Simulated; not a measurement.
**ZnO: single-point calculation**

ZnO (P1, 4 atoms in the cell), computed with DFT PBE+D3(BJ), scalar-relativistic, plane waves, PAW, no spin polarisation.

The structure derives from a Materials Project entry. It belongs to a series of runs on one base structure; here: all atoms moved at random (sigma 0.1 A a component), cell strained at random (sigma 0.03). Figures and captions count atoms from 1; the log counts them from 0 in places.

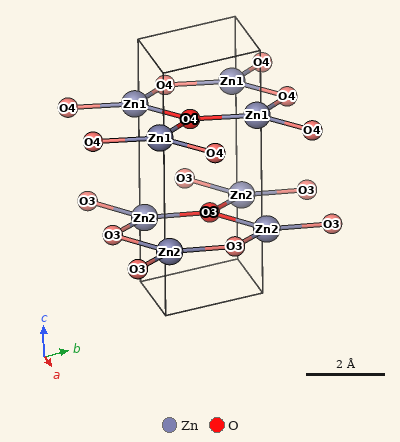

*The structure (ball-and-stick view of the cell of the calculation, seen slightly off an axis; neighbours outside the cell are drawn fainter; atoms are numbered from 1 in the order of the input).*

Near neighbours in the crystal (not all of them lie inside the picture): Zn has 3 O at 1.75 to 2.26 Å; O has 3 Zn at 1.75 to 2.26 Å.

## Input file
```yaml
crystal:
  lattice:
    - [3.3925112223, -0.0458670786, -0.0896303776]
    - [-1.7359776664, 2.9384198871, 0.0347251562]
    - [-0.1692803518, -0.0220045892, 6.4399152393]
  atoms:
    - { symbol: Zn, position: [0.0081620387, -0.0428307774, 0.738116558] }
    - { symbol: Zn, position: [0.0520730381, 0.0349940676, 0.2681766941] }
    - { symbol: O, position: [0.2727917907, 0.650610791, 0.2628385219] }
    - { symbol: O, position: [0.6669731324, 0.3572259187, 0.730868226] }
basis:
  ecutwfc: 420
kpoints:
  mp_grid: { grid: [12, 12, 6] }
hamiltonian:
  xc: pbe
  dispersion: d3bj
scf:
  occupations: { method: gaussian, width: 0.05 }
output:
  forces: true
  stress: true
  eigenvalues: true
  write_density: true
  write_potential: true
  elf: true
  volumetric_format: npy
```

Run on 1 thread of AMD EPYC (Zen 5), 32 GiB of memory available, shared host.

Launch command:
```bash
dft run input.yaml --threads 1 --pin off --max-ram 2560MiB --backend cpu --events-out ev --progress --plain --runs-dir out
```

## The program's output
```
Engine: dft, x86_64-unknown-linux-gnu
Pseudopotentials: kind: paw
Pseudopotential: Zn, paw, valence charge 12, recommended cutoff 420 eV (normal), Zn.paw
Pseudopotential: O, paw, valence charge 6, recommended cutoff 420 eV (normal), O.paw
Functional definition: PBE
  parameter kappa = 0.804
  parameter beta = 0.06672455060314922
  exchange = pbe_x(kappa = kappa, mu = beta*pi^2/3)
  correlation = pbe_c(beta = beta)
Crystal: 4 atoms, lattice volume = 63.639 Å³
Basis set: ecut = 420 eV, 1249 PW (Γ), exchange–correlation on 48×48×90 points (8 copies of the dense FFT grid, shifted against one another)
Bands: 22, of which v1, the nominal top of the filled ones, is band 18 counted from 1 (17 counted from 0)
Symmetry: 1 space group operations
Space group: P1 (ITA 1), of the structure as read, at distance tolerance 4.0e-5 Å
k-points: 436 of 864 (time reversal used)
Non-local potential: Zn, projectors of the file, l = 0: 2, l = 1: 2, l = 2: 3, l = 3: 1
Non-local potential: O, projectors of the file, l = 0: 2, l = 1: 2, l = 2: 1
PAW form: soft (Blöchl's): semilocal exchange-correlation on the pseudo side does not see the compensation charge
PAW one-centre angular grid: Zn, 590 points (default); XC on 64 Gauss nodes
PAW one-centre angular grid: O, 110 points (default); XC on 64 Gauss nodes
Initial density: superposition of atomic densities (neutral atoms: chi_scale 0, normalization atom), corrected by the library's trained network
Initial wavefunctions: pseudopotential atomic-orbital guess
Functional: x = pbe(κ = 0.804, μ = 0.2195149727645171), c = pbe(β = 0.06672455060314922)
SCF iter   1: F=—  HF=-7772.832902 eV  |F-HF|=—  |Δ(HF+E_count)|=         —  Δρ=3.03e-3  dr2=3.82e-3  ethr=1.77e-3  ⟨swp⟩=5.9  Hψ=41796  notcnv=0
preconditioner: auto → Resta (q_TF=auto, 2.481 Å⁻¹)  ε∞=6.9  [insulator: Δε(μ)=0.729 eV  Ē_g=11.519 eV  σ=0.050 eV  W_gap=1.00  n_scr=22 (ndim 8)  ℏωp=27.9 eV  f_vac=0.115  D(μ)=0.00/eV (n_scr^D=0)  ε∞_Penn≈6.9]
SCF iter   2: F=—  HF=-7772.833943 eV  |F-HF|=—  |Δ(HF+E_count)|=   1.04e-3  Δρ=1.37e-3  dr2=6.39e-4  ethr=1.06e-5  ⟨swp⟩=2.3  Hψ=20418  notcnv=0
SCF iter   3: F=—  HF=-7772.834006 eV  |F-HF|=—  |Δ(HF+E_count)|=   6.33e-5  Δρ=5.73e-4  dr2=2.16e-4  ethr=1.78e-6  ⟨swp⟩=2.8  Hψ=17849  notcnv=0
SCF iter   4: F=—  HF=-7772.834012 eV  |F-HF|=—  |Δ(HF+E_count)|=   5.83e-6  Δρ=2.23e-4  dr2=3.15e-5  ethr=6.00e-7  ⟨swp⟩=2.0  Hψ=16040  notcnv=0
SCF iter   5: F=—  HF=-7772.833937 eV  |F-HF|=—  |Δ(HF+E_count)|=   7.51e-5  Δρ=1.14e-4  dr2=8.28e-6  ethr=8.75e-8  ⟨swp⟩=2.0  Hψ=15848  notcnv=0
SCF iter   6: F=—  HF=-7772.833940 eV  |F-HF|=—  |Δ(HF+E_count)|=   3.75e-6  Δρ=3.51e-5  dr2=7.03e-7  ethr=2.30e-8  ⟨swp⟩=2.2  Hψ=16448  notcnv=0
SCF iter   7: F=-7772.833941 eV  HF=-7772.833941 eV  |F-HF|=2.38e-9  |Δ(HF+E_count)|=   3.04e-7  Δρ=1.30e-5  dr2=9.99e-8  ethr=2.78e-10  ⟨swp⟩=6.0  Hψ=65118  notcnv=0
SCF 1 converged in 7 iterations: F = -7772.833941 eV  dr2 = 9.99e-8
  greatest PAW one-centre occupation: 0.989 electrons in one spin orbital (limit 2), on the Zn atom at site 1 (counted from 0), in its partial waves of l = 2
```

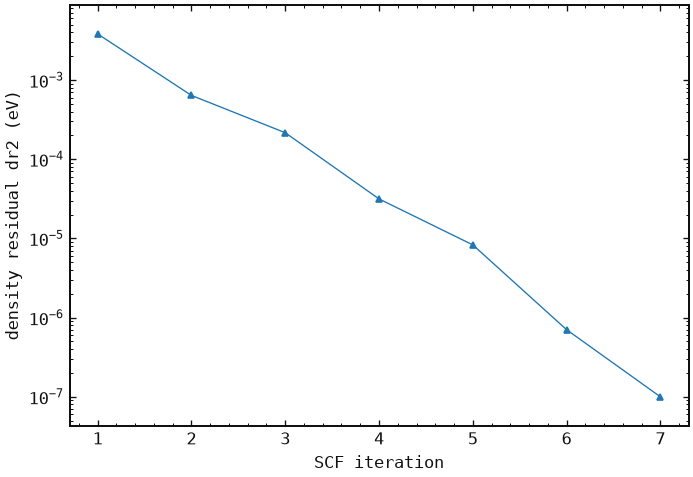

*Convergence of the self-consistent field: density residual dr2 against the SCF iteration.*

The residual falls at every step.

```
SCF converged after 7 iterations
Free energy (F): -7772.833941 eV
Harris-Foulkes:  -7772.833941 eV  (|F-HF|=2.38e-9)
Internal energy: -7772.833941 eV  (E = F + TS)
E sigma→0 (E₀):  -7772.833941 eV
Fermi energy:    4.304471 eV
--- Per-component energies (eV) ---
  E_band       = -57.670910
  E_kinetic    = 606.242043
  E_local      = -4697.074147  (includes V_loc(G=0)·N_el)
  E_nonlocal   = 1329.286099
  E_hartree    = 1930.340027
  E_xc         = -418.263190
  E_vxc        = -287.258489  (∫ρ·V_xc dr)
  E_paw        = -3974.584497  (= ΣΔE_a)
  E_vpaw       = -869.549745  (= ΣTr[D̂ρ^β])
  E_aug_tail   = 0.004097  (compensation charges beyond the density's cutoff)
  E_ewald      = -2548.117890
  E_disp       = -0.666483  (pairwise vdW)
  E_smearing   = -0.000000  (= −TS)
  E_closure    = -0.000000  (closes the sum)
  Σ components = -7772.833941   (vs F -7772.833941, Δ=0.00e0)
--- Forces (eV/Å), atoms counted from 1 ---
  atom   1  Zn    -0.09760116     2.47320414    -0.00284214
  atom   2  Zn    -0.90145552    -0.37249854    -0.02267521
  atom   3  O      0.93719636     0.43373218    -0.08543943
  atom   4  O      0.06187021    -2.53445876     0.11097418
  max |Σ_I F_I| component: 2.10e-5 eV/Å
--- Stress (GPa, compression-positive) ---
      -12.520483      -0.266019      -0.043092
       -0.266020       1.689409       0.125212
       -0.043093       0.125212      -0.558575
  P = ⅓ Tr σ = -3.7965 GPa (-37.965 kbar)
--- Band table (eV; the first three rows and the last of 436) ---
  k-point 0: bands = ["-13.4357", "-13.2568", "-2.3408", "-2.2650", "-2.0252", "-1.8693", "-1.4512", "-1.2084", "-1.1961", "-1.1042", "-1.0782", "-0.9316", "0.7516", "2.7217", "2.8352", "3.2488", "3.7646", "3.9281", "4.6756", "7.5938", "9.2869", "15.1690"]
  k-point 1: bands = ["-13.4268", "-13.2662", "-2.3402", "-2.2652", "-2.0254", "-1.8695", "-1.4295", "-1.2040", "-1.1923", "-1.1084", "-1.0824", "-0.9753", "0.8565", "2.4989", "2.8362", "3.2556", "3.8272", "3.9281", "4.8543", "7.2363", "9.7509", "14.7504"]
  k-point 2: bands = ["-13.4047", "-13.2892", "-2.3390", "-2.2655", "-2.0258", "-1.8699", "-1.3718", "-1.1935", "-1.1832", "-1.1191", "-1.0948", "-1.0698", "1.1338", "2.0614", "2.8372", "3.2602", "3.8901", "3.9271", "5.3093", "6.5964", "10.7140", "13.2812"]
  k-point 435: bands = ["-13.0461", "-12.8165", "-2.5873", "-1.9724", "-1.7647", "-1.5512", "-1.4453", "-1.3374", "-1.2030", "-1.1298", "-1.1004", "-1.0017", "0.0461", "0.5809", "2.3192", "2.4561", "2.8084", "3.3125", "8.2077", "8.7687", "11.3472", "11.5752"]
```

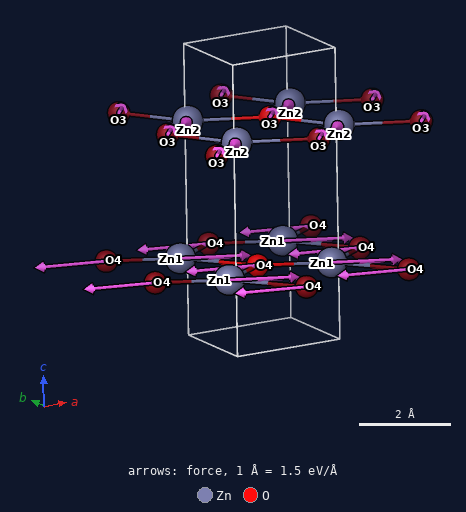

*Forces on the atoms as pink arrows (ball-and-stick view of the cell of the calculation, set on other vectors, seen slightly off an axis; neighbours outside the cell are drawn fainter; atoms are numbered from 1 in the order of the input).*

The largest act on O4 (2.54 eV/Å); Zn1 (2.48 eV/Å); O3 (1.04 eV/Å); Zn2 (0.98 eV/Å). The geometry is not a stationary point of this energy.

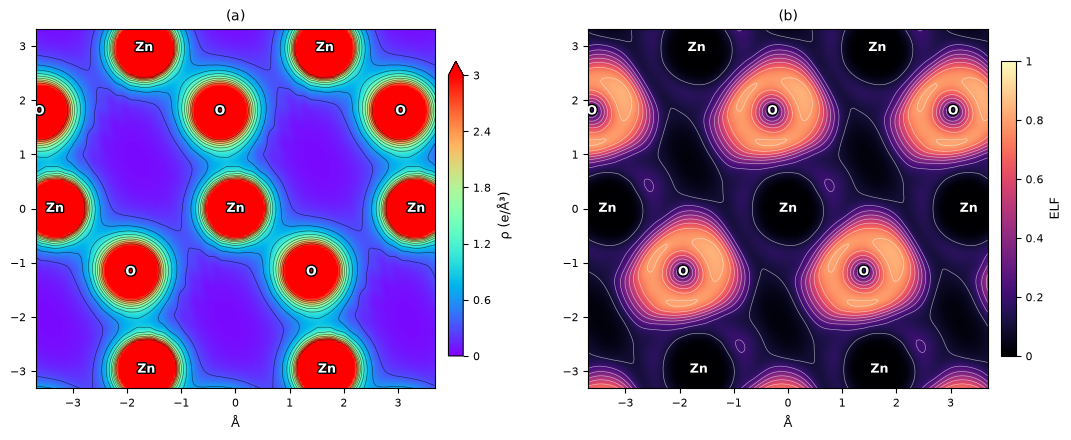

*(a) valence electron density; (b) electron localisation function on the (001) plane of the conventional cell.*

Zn–O (1.82 Å): ρ at the midpoint is about 0.85 e/Å³; the ELF is about 0.35 at the midpoint. Away from the nuclei the density in this plane falls to 0.04 e/Å³ at its lowest. Core electrons are frozen (PAW), so the fields are smoothed inside the atomic spheres.

## Key numbers

```csv
quantity,value
outcome,converged
space group (tolerance 0.01 Å),P1 (1)
electrons treated,36
free energy,−7772.8339 eV
Fermi energy,4.304 eV
gap on the k-point mesh,0.75 eV
pressure,−3.80 GPa
largest force (length of the vector),2.538 eV/Å
wall time,21 s
peak memory,0.82 GiB
```
